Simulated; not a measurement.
# C10H8O: one molecule under many settings, part 2 of 2

Gaussian basis; the settings change from run to run. The steps go on from the part before.

### 7 revPBE0/def2-TZVPP

Set apart from the defaults: charge +1, multiplicity 2, coordinates scaled by 1.12.

Input file in.yaml:

```yaml
crystal:
  periodic: [false, false, false]
  atoms:
    - {symbol: O, position_ang: [3.878439, 0.553898, 0.957599]}
    - {symbol: C, position_ang: [2.487956, 0.371451, 0.373209]}
    - {symbol: C, position_ang: [2.242238, 0.436020, -1.185929]}
    - {symbol: C, position_ang: [0.833391, 0.249451, -1.751787]}
    - {symbol: C, position_ang: [-0.399630, -0.010088, -0.799501]}
    - {symbol: C, position_ang: [-1.866346, -0.206623, -1.354058]}
    - {symbol: C, position_ang: [-3.038425, -0.456471, -0.400933]}
    - {symbol: C, position_ang: [-2.788606, -0.520244, 1.155323]}
    - {symbol: C, position_ang: [-1.380213, -0.334140, 1.726792]}
    - {symbol: C, position_ang: [-0.144893, -0.074062, 0.771680]}
    - {symbol: C, position_ang: [1.316683, 0.121333, 1.331315]}
    - {symbol: H, position_ang: [4.581250, 0.718945, 0.159593]}
    - {symbol: H, position_ang: [3.182187, 0.635238, -1.932493]}
    - {symbol: H, position_ang: [0.649562, 0.299913, -2.951724]}
    - {symbol: H, position_ang: [-2.047967, -0.155646, -2.554730]}
    - {symbol: H, position_ang: [-4.160939, -0.605924, -0.837743]}
    - {symbol: H, position_ang: [-3.723680, -0.718817, 1.904068]}
    - {symbol: H, position_ang: [-1.191320, -0.383763, 2.925944]}
    - {symbol: H, position_ang: [1.523720, 0.074827, 2.526543]}
basis:
  gaussian: {orbitals: def2-TZVPP}
total_charge: 1
magnetization: {spin_polarized: true, initial_magnetization: 1}
hamiltonian: {xc: {name: revPBE0}}
```

Launch:

```
$ dft run in.yaml --threads 4 --pin off --events-out ev --progress --plain --max-ram 41984MiB --backend cuda --devices 0, --max-vram 37GiB
```

Log:

```text
Functional definition: revPBE0
  name "revPBE0"
  cite "Zhang & Yang, Phys. Rev. Lett. 80, 890 (1998) doi:10.1103/PhysRevLett.80.890"
  cite "Adamo & Barone, J. Chem. Phys. 110, 6158 (1999) doi:10.1063/1.478522"
  cite "Perdew, Burke & Ernzerhof, Phys. Rev. Lett. 77, 3865 (1996) doi:10.1103/PhysRevLett.77.3865"
  parameter a = 0.25
  parameter kappa = 1.245
  parameter beta = 0.06672455060314922
  exchange = (1 - a)*pbe_x(kappa = kappa, mu = beta*pi^2/3) + a*exact_x
  correlation = pbe_c(beta = beta)
2423 factors; their error is unknown
mean field evaluation 1: about -12520.0084 eV, gradient 4.8e1 eV
mean field evaluation 2: about -12514.1408 eV, gradient 6.1e1 eV
mean field evaluation 4: about -12531.0719 eV, gradient 3.7e0 eV
mean field evaluation 8: about -12531.1539 eV, gradient 3.4e-1 eV
mean field evaluation 16: about -12531.1594 eV, gradient 2.0e-2 eV
mean field evaluation 32: about -12531.1595 eV, gradient 7.8e-5 eV
mean field -12531.15946066 eV, -460.5116162542 hartree, gradient 1.2e-5 eV, S^2 0.796338; 6 other end points of the search recorded, 0 dependent functions left out
reference -12531.15951027 eV, -460.5116180774 hartree; 38, 37 occupied and 415, 416 virtual orbitals, 2423 factors
Total energy: -12531.15951027 eV, -460.5116180774 hartree
```

Run time: 15 s. Hardware: 1 × H100 (card shared with other runs) with 4 threads of AMD EPYC 7R13, shared host.

⟨S²⟩ 0.796.

### 8 B97/cc-pVTZ

Options: atoms shaken by 0.08 Å, a point charge of 1.00 e beside it, high accuracy.

Input file in.yaml:

```yaml
crystal:
  periodic: [false, false, false]
  atoms:
    - {symbol: O, position_ang: [3.555830, 0.452742, 0.791219]}
    - {symbol: C, position_ang: [2.306932, 0.348946, 0.392878]}
    - {symbol: C, position_ang: [2.025645, 0.354166, -1.041440]}
    - {symbol: C, position_ang: [0.783671, 0.235108, -1.525326]}
    - {symbol: C, position_ang: [-0.433754, 0.102481, -0.719340]}
    - {symbol: C, position_ang: [-1.694957, -0.081726, -1.240976]}
    - {symbol: C, position_ang: [-2.714919, -0.379309, -0.495082]}
    - {symbol: C, position_ang: [-2.601595, -0.517278, 0.922521]}
    - {symbol: C, position_ang: [-1.317940, -0.378705, 1.484857]}
    - {symbol: C, position_ang: [-0.124036, -0.003006, 0.751958]}
    - {symbol: C, position_ang: [1.129863, 0.073740, 1.157823]}
    - {symbol: H, position_ang: [4.091034, 0.586501, -0.001044]}
    - {symbol: H, position_ang: [2.897163, 0.568190, -1.742442]}
    - {symbol: H, position_ang: [0.585306, 0.334230, -2.593530]}
    - {symbol: H, position_ang: [-1.744906, -0.063911, -2.228749]}
    - {symbol: H, position_ang: [-3.648024, -0.493343, -0.603756]}
    - {symbol: H, position_ang: [-3.303789, -0.521291, 1.586160]}
    - {symbol: H, position_ang: [-0.927429, -0.337271, 2.678572]}
    - {symbol: H, position_ang: [1.408285, 0.124101, 2.124621]}
basis:
  gaussian: {orbitals: cc-pVTZ, point_charges: [{charge: 1.00, position_ang: [8.194, 0.904, 0.823]}]}
hamiltonian: {xc: {name: B97}}
accuracy: high
```

The command is unchanged.

Log:

```text
Functional definition: B97
  name "B97"
  cite "Becke, J. Chem. Phys. 107, 8554 (1997) doi:10.1063/1.475007"
  parameter cx = 0.1943
  parameter cx0 = 0.8094
  parameter cx1 = 0.5073
  parameter cx2 = 0.7481
  parameter css0 = 0.1737
  parameter css1 = 2.3487
  parameter css2 = -2.4868
  parameter cos0 = 0.9454
  parameter cos1 = 0.7471
  parameter cos2 = -4.5961
  exchange = spin_sum(e_x_unif_s*poly(b97_u_x, cx0, cx1, cx2)) + cx*exact_x
  correlation = spin_sum(e_c_pw_same_spin*poly(b97_u_same, css0, css1, css2))
      + integral(e_c_pw_opposite_spin*poly(b97_u_opposite, cos0, cos1, cos2))
8083 factors; integrals over basis functions are off by at most 7.3e-8 eV
mean field evaluation 1: about -12529.2019 eV, gradient 8.0e1 eV
mean field evaluation 2: about -12524.4201 eV, gradient 9.0e1 eV
mean field evaluation 4: about -12543.3955 eV, gradient 1.0e1 eV
mean field evaluation 8: about -12543.9700 eV, gradient 1.3e0 eV
mean field evaluation 16: about -12543.9735 eV, gradient 7.1e-4 eV
mean field -12543.97346562 eV, -460.9825222508 hartree, gradient 2.6e-8 eV, S^2 0.000000; 0 other end points of the search recorded, 0 dependent functions left out
reference -12543.97346852 eV, -460.9825223575 hartree; 38, 38 occupied and 404, 404 virtual orbitals, 8083 factors
Total energy: -12543.97346852 eV, -460.9825223575 hartree
```

Run time: 16 s. Hardware: 1 × H100 (card shared with other runs) with 4 threads of AMD EPYC 7R13, shared host; peak host memory 2.1 GiB.

### 9 PBE/aug-cc-pVDZ

This run has atoms shaken by 0.08 Å, D3(BJ) with three-body dispersion, high accuracy.

Input file in.yaml:

```yaml
crystal:
  periodic: [false, false, false]
  atoms:
    - {symbol: O, position_ang: [3.416032, 0.413075, 0.942216]}
    - {symbol: C, position_ang: [2.067540, 0.389964, 0.340536]}
    - {symbol: C, position_ang: [2.049739, 0.480080, -1.135469]}
    - {symbol: C, position_ang: [0.648456, 0.200792, -1.723558]}
    - {symbol: C, position_ang: [-0.411130, 0.058762, -0.696274]}
    - {symbol: C, position_ang: [-1.661631, -0.125886, -1.176732]}
    - {symbol: C, position_ang: [-2.785996, -0.530378, -0.410382]}
    - {symbol: C, position_ang: [-2.509725, -0.396818, 1.118526]}
    - {symbol: C, position_ang: [-1.280362, -0.240801, 1.619728]}
    - {symbol: C, position_ang: [-0.072779, -0.048191, 0.764383]}
    - {symbol: C, position_ang: [1.308199, 0.034317, 1.180653]}
    - {symbol: H, position_ang: [4.016661, 0.643913, 0.160319]}
    - {symbol: H, position_ang: [2.858108, 0.706652, -1.772970]}
    - {symbol: H, position_ang: [0.547836, 0.213589, -2.634211]}
    - {symbol: H, position_ang: [-1.787862, -0.199656, -2.332355]}
    - {symbol: H, position_ang: [-3.680860, -0.552970, -0.742704]}
    - {symbol: H, position_ang: [-3.477364, -0.539233, 1.729275]}
    - {symbol: H, position_ang: [-1.031389, -0.246137, 2.465009]}
    - {symbol: H, position_ang: [1.372259, 0.071170, 2.189361]}
basis:
  gaussian: {orbitals: aug-cc-pVDZ}
hamiltonian: {xc: {name: PBE}, dispersion: d3bjatm}
accuracy: high
output: {forces: true}
```

The command is unchanged.

Log:

```text
Functional definition: PBE
  name "PBE"
  cite "Perdew, Burke & Ernzerhof, Phys. Rev. Lett. 77, 3865 (1996) doi:10.1103/PhysRevLett.77.3865"
  parent pbe
  parameter kappa = 0.804
  parameter beta = 0.06672455060314922
  exchange = pbe_x(kappa = kappa, mu = beta*pi^2/3)
  correlation = pbe_c(beta = beta)
6130 factors; integrals over basis functions are off by at most 8.5e-9 eV
mean field evaluation 1: about -12504.2049 eV, gradient 9.2e1 eV
mean field evaluation 2: about -12429.8354 eV, gradient 1.7e2 eV
mean field evaluation 4: about -12524.4699 eV, gradient 3.1e1 eV
mean field evaluation 8: about -12527.1225 eV, gradient 9.3e-1 eV
mean field evaluation 16: about -12527.1152 eV, gradient 5.1e-3 eV
mean field -12527.11521376 eV, -460.3629929219 hartree, gradient 2.8e-8 eV, S^2 0.000000; 0 other end points of the search recorded, 0 dependent functions left out
the calculation of the forces begins
reference -12527.11522333 eV, -460.3629932737 hartree; 38, 38 occupied and 287, 287 virtual orbitals, 6130 factors
Total energy: -12527.72335339 eV, -460.3853416413 hartree
Atom 0 at     3.416032     0.413075     0.942216 Å, force     0.515612     1.104473    -2.521377 eV/Å
Atom 1 at     2.067540     0.389964     0.340536 Å, force    14.206909     3.328343   -10.719237 eV/Å
Atom 2 at     2.049739     0.480080    -1.135469 Å, force    -6.868368    -1.448196     0.960217 eV/Å
Atom 3 at     0.648456     0.200792    -1.723558 Å, force     5.278488     1.331853    14.412931 eV/Å
Atom 4 at    -0.411130     0.058762    -0.696274 Å, force     4.501425    -0.146292     0.622995 eV/Å
Atom 5 at    -1.661631    -0.125886    -1.176732 Å, force    -4.653430    -2.098573    -2.373757 eV/Å
Atom 6 at    -2.785996    -0.530378    -0.410382 Å, force     9.272636     2.526627     5.646757 eV/Å
Atom 7 at    -2.509725    -0.396818     1.118526 Å, force    -4.349057    -1.337107    -3.439374 eV/Å
Atom 8 at    -1.280362    -0.240801     1.619728 Å, force     0.674702     0.594665   -13.186664 eV/Å
Atom 9 at    -0.072779    -0.048191     0.764383 Å, force    -2.928416    -0.232674    -2.264562 eV/Å
Atom 10 at     1.308199     0.034317     1.180653 Å, force   -14.015231    -3.357857     6.363102 eV/Å
Atom 11 at     4.016661     0.643913     0.160319 Å, force    -0.602012    -0.315187     1.453381 eV/Å
Atom 12 at     2.858108     0.706652    -1.772970 Å, force     1.412005     0.253424    -0.653846 eV/Å
Atom 13 at     0.547836     0.213589    -2.634211 Å, force    -1.609734     0.073930   -10.426959 eV/Å
Atom 14 at    -1.787862    -0.199656    -2.332355 Å, force     0.184545     0.420791     1.597319 eV/Å
Atom 15 at    -3.680860    -0.552970    -0.742704 Å, force    -6.788552    -0.561381    -2.549606 eV/Å
Atom 16 at    -3.477364    -0.539233     1.729275 Å, force     1.552036     0.208140    -0.336476 eV/Å
Atom 17 at    -1.031389    -0.246137     2.465009 Å, force     3.001670    -0.113844    13.876902 eV/Å
Atom 18 at     1.372259     0.071170     2.189361 Å, force     1.214772    -0.231137     3.538253 eV/Å
Dipole moment:    -0.047752     0.067028    -0.300866 e Å
```

It took 11 s on 1 × H100 (card shared with other runs) with 4 threads of AMD EPYC 7R13, shared host; peak host memory 1.5 GiB.

Largest force 18.106 eV/Å, dipole 1.50 D.

### 10 MP2/def2-TZVPP

Set apart from the defaults: charge +1, multiplicity 2, density fitting with cc-pVTZ-jkfit, finite nuclei, correlated electrons set to outside_noble_gas.

Input file in.yaml:

```yaml
crystal:
  periodic: [false, false, false]
  atoms:
    - {symbol: O, position_ang: [3.462892, 0.494552, 0.854999]}
    - {symbol: C, position_ang: [2.221390, 0.331652, 0.333222]}
    - {symbol: C, position_ang: [2.001998, 0.389303, -1.058865]}
    - {symbol: C, position_ang: [0.744099, 0.222724, -1.564096]}
    - {symbol: C, position_ang: [-0.356812, -0.009007, -0.713840]}
    - {symbol: C, position_ang: [-1.666380, -0.184484, -1.208980]}
    - {symbol: C, position_ang: [-2.712880, -0.407563, -0.357976]}
    - {symbol: C, position_ang: [-2.489827, -0.464504, 1.031538]}
    - {symbol: C, position_ang: [-1.232333, -0.298339, 1.541779]}
    - {symbol: C, position_ang: [-0.129369, -0.066127, 0.689000]}
    - {symbol: C, position_ang: [1.175610, 0.108333, 1.188674]}
    - {symbol: H, position_ang: [4.090402, 0.641915, 0.142494]}
    - {symbol: H, position_ang: [2.841238, 0.567177, -1.725440]}
    - {symbol: H, position_ang: [0.579966, 0.267779, -2.635468]}
    - {symbol: H, position_ang: [-1.828542, -0.138970, -2.281009]}
    - {symbol: H, position_ang: [-3.715124, -0.541003, -0.747985]}
    - {symbol: H, position_ang: [-3.324715, -0.641801, 1.700061]}
    - {symbol: H, position_ang: [-1.063679, -0.342646, 2.612450]}
    - {symbol: H, position_ang: [1.360464, 0.066810, 2.255842]}
basis:
  gaussian: {orbitals: def2-TZVPP, fitting: {mean_field: cc-pVTZ-jkfit}, nuclear_model: gaussian}
total_charge: 1
magnetization: {spin_polarized: true, initial_magnetization: 1}
hamiltonian: {xc: {name: HF}}
correlation: {method: mp2, electrons: outside_noble_gas}
```

Same command.

Log:

```text
Functional definition: HF
  name "HF"
  cite "Fock, Z. Phys. 61, 126 (1930) doi:10.1007/BF01340294"
  parent pbe
  exchange = exact_x
  correlation = 0
1109 factors; integrals over basis functions are off by at most 7.0e-1 eV
mean field evaluation 1: about -12458.1399 eV, gradient 3.9e1 eV
mean field evaluation 2: about -12464.9594 eV, gradient 1.7e1 eV
mean field evaluation 4: about -12466.4223 eV, gradient 2.0e0 eV
mean field evaluation 8: about -12466.5285 eV, gradient 3.9e-1 eV
mean field evaluation 16: about -12466.5929 eV, gradient 1.3e-1 eV
mean field evaluation 32: about -12466.5979 eV, gradient 2.8e-4 eV
mean field -12466.59785059 eV, -458.1390208457 hartree, gradient 6.7e-6 eV, S^2 1.145263; 3 other end points of the search recorded, 0 dependent functions left out
11 core orbitals not correlated: weight in the atoms' cores, before any rotation towards them, 1.000 or more for the frozen orbitals, at most 0.000 for the correlated occupied ones
reference -12466.59785059 eV, -458.1390208457 hartree; 27, 26 occupied and 415, 416 virtual orbitals, 1109 factors
second order -46.60157286 eV of doubles, -0.00000000 eV of singles
Total energy: -12513.19942345 eV, -459.8515970604 hartree
```

Wall time 9 s (1 × H100 (card shared with other runs) with 4 threads of AMD EPYC 7R13, shared host).

⟨S²⟩ 1.145. The spin excess of 0.40 shows a contaminated determinant.

### 11 The runs in one table

| level | charge | multiplicity | geometry | functions | energy (eV) | time |
| --- | --- | --- | --- | --- | --- | --- |
| CAM-B3LYP/def2-TZVP | 0 | 1 | shaken | 389 | -12527.839 | 2.8 s |
| BLYP/aug-cc-pVDZ | 1 | 2 | scaled | 325 | -12530.876 | 7 s |
| wB97X/ANO-RCC-VTZP | 0 | 1 | shaken | 442 | -12553.348 | 30 s |
| B97M-V/aug-cc-pVTZ | 0 | 3 | relaxed | 690 | -12549.261 | 57 s |
| PBE0-DH/def2-TZVP | 0 | 3 | relaxed | 389 | -12534.397 | 75 s |
| revPBE0/def2-TZVPP | 1 | 2 | scaled | 453 | -12531.160 | 15 s |
| B97/cc-pVTZ | 0 | 1 | shaken, point charge | 442 | -12543.973 | 16 s |
| PBE/aug-cc-pVDZ | 0 | 1 | shaken | 325 | -12527.723 | 11 s |
| MP2/def2-TZVPP | 1 | 2 | relaxed | 453 | -12513.199 | 9 s |

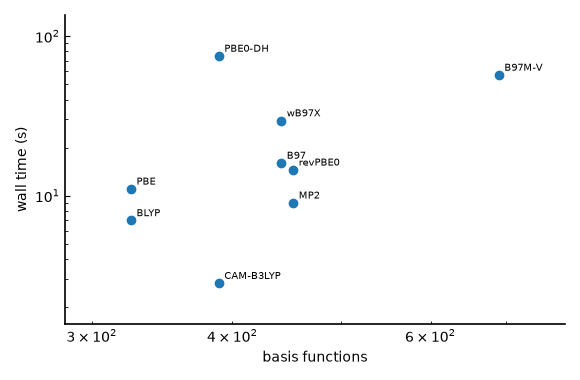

Wall time against the number of basis functions (shared host).

### 12 Summary of results

This closing draws on all 2 parts.

| quantity | value |
| --- | --- |
| runs | 9 |
| quickest | CAM-B3LYP/def2-TZVP, 2.8 s |
| slowest | PBE0-DH/def2-TZVP, 75 s |

In words: The runs differ in state or geometry as well as level, so their energies can't be set against each other. Run time spans a factor of 27, from CAM-B3LYP/def2-TZVP to PBE0-DH/def2-TZVP. The jobs differ in tasks and options as well as level.
